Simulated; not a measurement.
# The crystal structure of CaZn₂Sb₂

CaZn₂Sb₂ (space group P3̄m1, No. 164), with a = 4.358 Å and c = 7.230 Å. The picture shows the structure after relaxing cell and atoms with LDA.

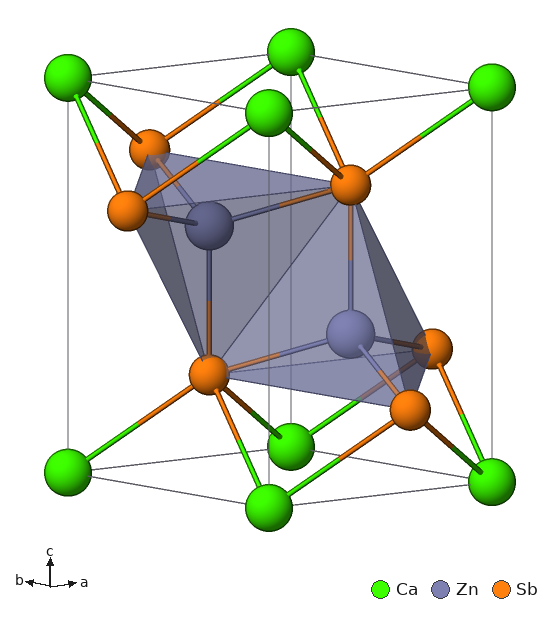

The Zn atoms sit inside the shaded polyhedra. Thin lines mark the conventional cell. Atoms beyond the cell are drawn where they complete the neighbours of those inside.

Each Ca has six Sb neighbours, 3.12 Å away, at the corners of an octahedron. Around each Zn lie four Sb, at the corners of a tetrahedron, 2.64–2.73 Å away. The CaSb₆ octahedra share edges with one another. The ZnSb₄ tetrahedra share edges and corners with one another. Each Sb is bound to three Ca and four Zn. Taken together, the bonds run through the whole crystal in three dimensions.

The conventional cell holds 1 formula unit in 118.9 Å³, which makes a density of 5.79 g/cm³.

The run (cell relaxation, LDA, CaZn2Sb2, 5 atoms, k-mesh 12×12×6, cutoff 420 eV) took 31 s on 8 threads of Arm Neoverse V1, shared host.
